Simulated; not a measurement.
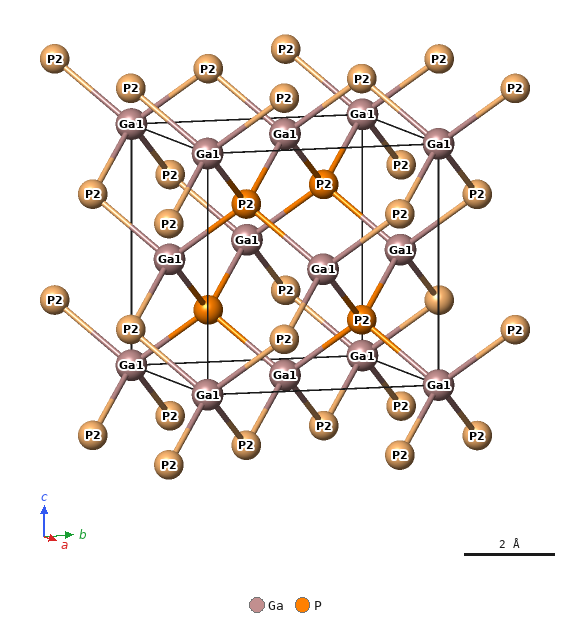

Fig. 1: The structure as given in the input (ball-and-stick view of the cell 4 times as large as that of the calculation, set on its symmetry axes, seen slightly off an axis; neighbours outside the cell are drawn fainter; atoms are numbered from 1 in the order of the input). An atom can appear more than once, as a periodic image. Near neighbours in the periodic cell (some may lie outside the picture): Ga has 4 P at 2.36 Å; P has 4 Ga at 2.36 Å.

## GaP: single-point calculation

System: GaP (2 atoms in the cell).
Method: DFT, PBE, plane waves, PAW, no spin polarisation.

The structure derives from an entry of the Crystallography Open Database. Figures and captions count atoms from 1; the log counts them from 0 in places.

The program's output
```
Engine: dft, aarch64-unknown-linux-gnu
Pseudopotentials: kind: paw
Pseudopotential: Ga, paw, valence charge 13, recommended cutoff 420 eV (normal), Ga.paw
Pseudopotential: P, paw, valence charge 5, recommended cutoff 420 eV (normal), P.paw
Functional definition: PBE
  parameter kappa = 0.804
  parameter beta = 0.06672455060314922
  exchange = pbe_x(kappa = kappa, mu = beta*pi^2/3)
  correlation = pbe_c(beta = beta)
Crystal: 2 atoms, lattice volume = 40.481 Å³
Basis set: ecut = 420 eV, 749 PW (Γ), exchange–correlation on 54×54×54 points (8 copies of the dense FFT grid, shifted against one another)
Bands: 13, of which v1, the nominal top of the filled ones, is band 9 counted from 1 (8 counted from 0)
Symmetry: 24 space group operations
Space group: F-43m (ITA 216), of the structure as read, at distance tolerance 3.4e-5 Å
k-points: 29 of 512 (time reversal used)
Non-local potential: Ga, projectors of the file, l = 0: 2, l = 1: 2, l = 2: 3, l = 3: 1
Non-local potential: P, projectors of the file, l = 0: 2, l = 1: 2, l = 2: 2
PAW form: soft (Blöchl's): semilocal exchange-correlation on the pseudo side does not see the compensation charge
PAW one-centre angular grid: Ga, 590 points (default); XC on 64 Gauss nodes
PAW one-centre angular grid: P, 110 points (default); XC on 64 Gauss nodes
Initial density: superposition of atomic densities (chi_scale 0, normalization cell)
Initial wavefunctions: pseudopotential atomic-orbital guess
Functional: x = pbe(κ = 0.804, μ = 0.2195149727645171), c = pbe(β = 0.06672455060314922)
SCF iter   1: F=—  HF=-4539.802080 eV  |F-HF|=—  |Δ(HF+E_count)|=         —  Δρ=4.55e-2  dr2=9.73e-1  ethr=3.10e-3  ⟨swp⟩=5.6  Hψ=2420  notcnv=0
preconditioner: auto → none  [insulator: Δε(μ)=2.017 eV  Ē_g=14.977 eV  σ=0.050 eV  W_gap=1.00  n_scr=14 (ndim 8)  ℏωp=24.8 eV  f_vac=0.000  D(μ)=0.00/eV (n_scr^D=0)  ε∞_Penn≈3.7]
SCF iter   2: F=—  HF=-4539.562728 eV  |F-HF|=—  |Δ(HF+E_count)|=   2.39e-1  Δρ=2.10e-2  dr2=1.05e-1  ethr=3.10e-3  ⟨swp⟩=3.9  Hψ=1043  notcnv=0
SCF iter   3: F=—  HF=-4539.549640 eV  |F-HF|=—  |Δ(HF+E_count)|=   1.31e-2  Δρ=8.47e-3  dr2=1.96e-2  ethr=5.85e-4  ⟨swp⟩=2.2  Hψ=760  notcnv=0
SCF iter   4: F=—  HF=-4539.548239 eV  |F-HF|=—  |Δ(HF+E_count)|=   1.40e-3  Δρ=2.62e-3  dr2=1.11e-3  ethr=1.09e-4  ⟨swp⟩=2.2  Hψ=759  notcnv=0
SCF iter   5: F=—  HF=-4539.547874 eV  |F-HF|=—  |Δ(HF+E_count)|=   3.65e-4  Δρ=4.30e-4  dr2=2.87e-5  ethr=6.15e-6  ⟨swp⟩=2.0  Hψ=656  notcnv=0
SCF iter   6: F=—  HF=-4539.547891 eV  |F-HF|=—  |Δ(HF+E_count)|=   1.73e-5  Δρ=1.67e-5  dr2=8.38e-8  ethr=5.56e-10  ⟨swp⟩=11.5  Hψ=3261  notcnv=0
SCF iter   7: F=-4539.547891 eV  HF=-4539.547891 eV  |F-HF|=4.50e-9  |Δ(HF+E_count)|=   1.07e-7  Δρ=2.68e-6  dr2=1.99e-9  ethr=4.65e-10  ⟨swp⟩=6.3  Hψ=2281  notcnv=0
SCF 1 converged in 7 iterations: F = -4539.547891 eV  dr2 = 1.99e-9
  greatest PAW one-centre occupation: 0.994 electrons in one spin orbital (limit 2), on the Ga atom at site 0 (counted from 0), in its partial waves of l = 2
```

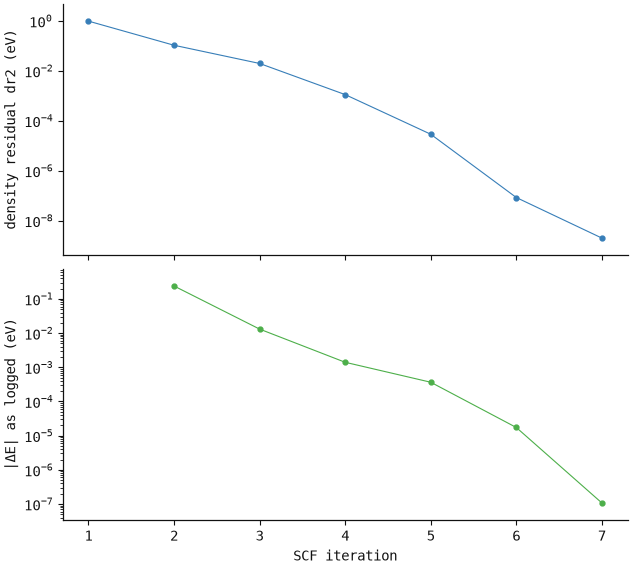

Fig. 2: Convergence of the self-consistent field: density residual dr2 and size of the energy change against the SCF iteration. The residual falls at every step.

```
SCF converged after 7 iterations
Free energy (F): -4539.547891 eV
Harris-Foulkes:  -4539.547891 eV  (|F-HF|=4.50e-9)
Internal energy: -4539.547891 eV  (E = F + TS)
E sigma→0 (E₀):  -4539.547891 eV
Fermi energy:    7.906405 eV
--- Per-component energies (eV) ---
  E_band       = -58.217755
  E_kinetic    = 186.315431
  E_local      = -2200.450326  (includes V_loc(G=0)·N_el)
  E_nonlocal   = 458.832059
  E_hartree    = 1017.544869
  E_xc         = -130.787511
  E_vxc        = -119.039788  (∫ρ·V_xc dr)
  E_paw        = -2558.357411  (= ΣΔE_a)
  E_vpaw       = -418.965088  (= ΣTr[D̂ρ^β])
  E_aug_tail   = -0.000104  (compensation charges beyond the density's cutoff)
  E_ewald      = -1312.644897
  E_smearing   = -0.000000  (= −TS)
  E_closure    = -0.000000  (closes the sum)
  Σ components = -4539.547891   (vs F -4539.547891, Δ=0.00e0)
--- Forces (eV/Å), atoms counted from 1 ---
  atom   1  Ga    -0.00000000     0.00000000     0.00000000
  atom   2  P      0.00000000     0.00000000    -0.00000000
  max |Σ_I F_I| component: 1.30e-16 eV/Å
--- Stress (GPa, compression-positive) ---
        2.505635       0.000000      -0.000000
        0.000000       2.505635       0.000000
       -0.000000       0.000000       2.505635
  P = ⅓ Tr σ = 2.5056 GPa (25.056 kbar)
--- Band table (eV; the first three rows and the last of 29) ---
  k-point 0: bands = ["-7.4452", "-7.4452", "-7.4452", "-7.3456", "-7.3456", "-5.4064", "7.0859", "7.0859", "7.0859", "8.9142", "10.9710", "10.9710", "10.9710"]
  k-point 1: bands = ["-7.4592", "-7.4405", "-7.4405", "-7.3456", "-7.3456", "-5.2039", "5.4582", "6.8561", "6.8561", "9.5376", "11.3201", "11.3201", "11.5528"]
  k-point 2: bands = ["-7.4897", "-7.4305", "-7.4305", "-7.3443", "-7.3443", "-4.6303", "3.2111", "6.4233", "6.4233", "9.2434", "11.8254", "11.8254", "13.4326"]
  k-point 28: bands = ["-7.5447", "-7.4065", "-7.3853", "-7.3607", "-7.3368", "-2.3486", "0.5382", "3.5112", "3.6660", "11.7867", "11.9484", "13.1883", "13.2300"]
```

File rho_z.tsv
```
# z_ang	rho[e/angstrom^3]
# format = dft-planar-average/11
# lattice	0.000000000	2.725250096	2.725250096
# lattice	2.725250096	0.000000000	2.725250096
# lattice	2.725250096	2.725250096	0.000000000
# sites	2
# site	31	0.000000000	0.000000000	0.000000000
# site	15	4.087875144	4.087875144	4.087875144
0.000000	1.502501e0
0.142744	1.309017e0
0.285488	9.207302e-1
0.428232	5.608621e-1
0.570976	3.337795e-1
0.713720	2.173837e-1
0.856463	1.600541e-1
0.999207	1.300033e-1
1.141951	1.147962e-1
1.284695	1.095070e-1
1.427439	1.117114e-1
1.570183	1.203195e-1
1.712927	1.346900e-1
1.855671	1.542816e-1
1.998415	1.772128e-1
2.141159	2.005376e-1
2.283903	2.216369e-1
2.426647	2.400618e-1
2.569390	2.589162e-1
2.712134	2.824528e-1
2.854878	3.137966e-1
2.997622	3.554215e-1
3.140366	4.156844e-1
3.283110	5.222616e-1
3.425854	7.236762e-1
3.568598	1.041206e0
3.711342	1.373191e0
```

File v_z.tsv
```
# z_ang	v_es[eV]	v_tot[eV]
# format = dft-planar-average/11
# xc	pbe
# density_cutoff_ev	1680
# datasets	Ga=:simpson_from_first_knot:soft	P=:simpson_from_first_knot:soft
# lattice	0.000000000	2.725250096	2.725250096
# lattice	2.725250096	0.000000000	2.725250096
# lattice	2.725250096	2.725250096	0.000000000
# sites	2
# site	31	0.000000000	0.000000000	0.000000000
# site	15	4.087875144	4.087875144	4.087875144
0.000000	1.383839e0	-9.986427e0
0.142744	2.280963e0	-8.664088e0
0.285488	3.056618e0	-7.345387e0
0.428232	3.843661e0	-5.920588e0
0.570976	4.701312e0	-4.361867e0
0.713720	5.663198e0	-2.695855e0
0.856463	6.726070e0	-1.022435e0
0.999207	7.794934e0	4.732177e-1
1.141951	8.689059e0	1.600908e0
1.284695	9.258517e0	2.272480e0
1.427439	9.510304e0	2.519559e0
1.570183	9.482618e0	2.356149e0
1.712927	9.166731e0	1.780736e0
1.855671	8.499924e0	7.604959e-1
1.998415	7.369524e0	-7.937029e-1
2.141159	5.777134e0	-2.845541e0
2.283903	3.897291e0	-5.197603e0
2.426647	1.988305e0	-7.602386e0
2.569390	2.671550e-1	-9.848131e0
2.712134	-1.196062e0	-1.182502e1
2.854878	-2.388195e0	-1.345869e1
2.997622	-3.183849e0	-1.459727e1
3.140366	-3.433776e0	-1.509514e1
3.283110	-3.083250e0	-1.489508e1
3.425854	-2.212222e0	-1.407684e1
3.568598	-1.011505e0	-1.283184e1
3.711342	2.613936e-1	-1.140040e1
```

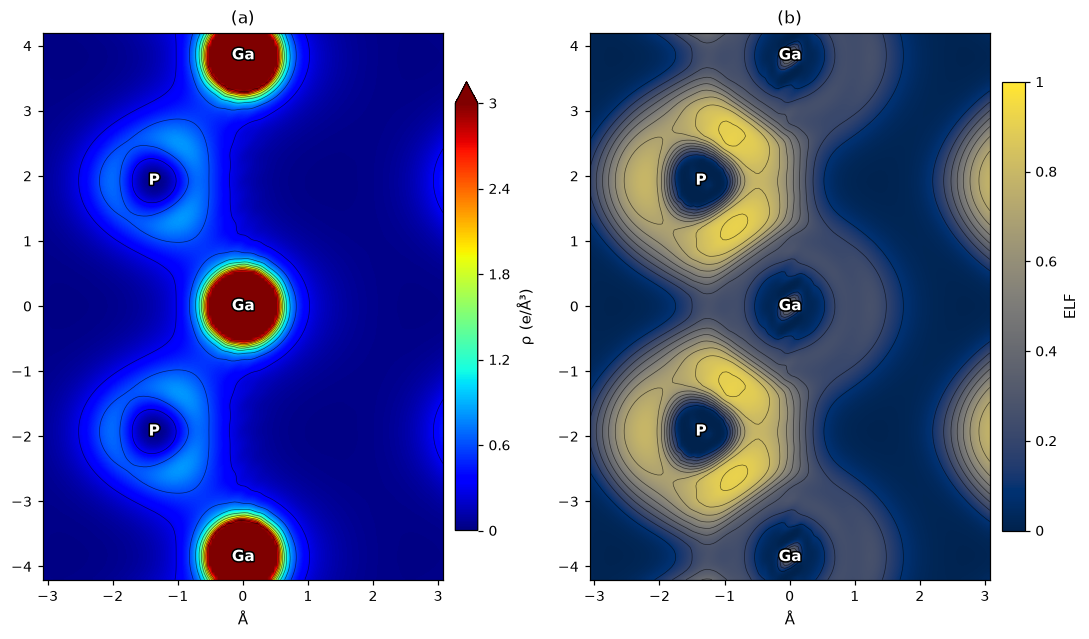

Fig. 3: (a) valence electron density; (b) ELF on the (110) plane of the conventional cell. Ga–P (2.36 Å): ρ is about 0.55 e/Å³ halfway; the ELF is about 0.75 at the midpoint. Away from the nuclei the density in this plane falls to 0.02 e/Å³ at its lowest. The strong features right at Ga lie inside the PAW spheres (semicore, d or f shells) and say nothing about bonding. In a PAW calculation such maps are meaningful between the atoms, not at the nuclei.

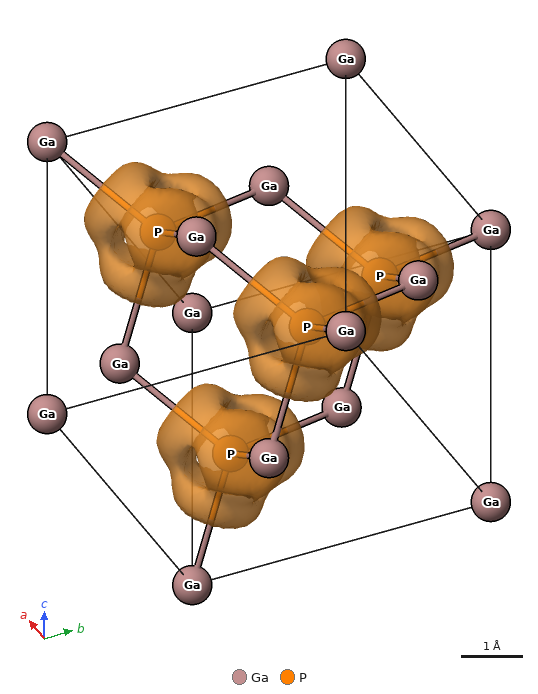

Fig. 4: Isosurface of the electron localisation function at 0.75 (orange), seen at an oblique angle. Only the valence region is drawn (cores and ρ < 0.01 e/Å³ removed). Sticks mark near contacts. The outline is the cell set on symmetry axes. Profiles from the grid: Ga–P (2.36 Å): the ELF is about 0.75 at the midpoint.

The run was set up as follows.

The input
```yaml
crystal:
  lattice:
    - [0.0, 2.7252500963, 2.7252500963]
    - [2.7252500963, 0.0, 2.7252500963]
    - [2.7252500963, 2.7252500963, 0.0]
  atoms:
    - { symbol: Ga, position: [0.0, 0.0, 0.0] }
    - { symbol: P, position: [0.75, 0.75, 0.75] }
basis:
  ecutwfc: 420
  ecutrho_ratio: 4
kpoints:
  mp_grid: { grid: [8, 8, 8] }
hamiltonian:
  xc: pbe
scf:
  occupations: { method: gaussian, width: 0.05 }
  initial_density: { chi_scale: 0.0 }
output:
  forces: true
  stress: true
  write_density: true
  write_potential: true
  elf: true
  volumetric_format: npy
```

Run as:
```bash
dft run input.yaml --threads 4 --pin off --max-ram 8192MiB --backend cpu --events-out ev --progress --plain --runs-dir out
```

Key numbers

- outcome: converged
- space group (tolerance 0.01 Å): F-43m (216)
- electrons treated: 18
- free energy: −4539.5479 eV
- Fermi energy: 7.906 eV
- gap on the k-point mesh: 1.64 eV
- pressure: 2.51 GPa
- largest force (length of the vector): under 0.001 eV/Å
- hardware: 4 threads of Arm Neoverse V1, 24 GiB of memory available, shared host
- wall time: 0.88 s (CPU time 3 s)
- peak memory: 0.3 GiB

Remarks

Settings chosen away from the usual ones: scf.initial_density.chi_scale = 0.0.
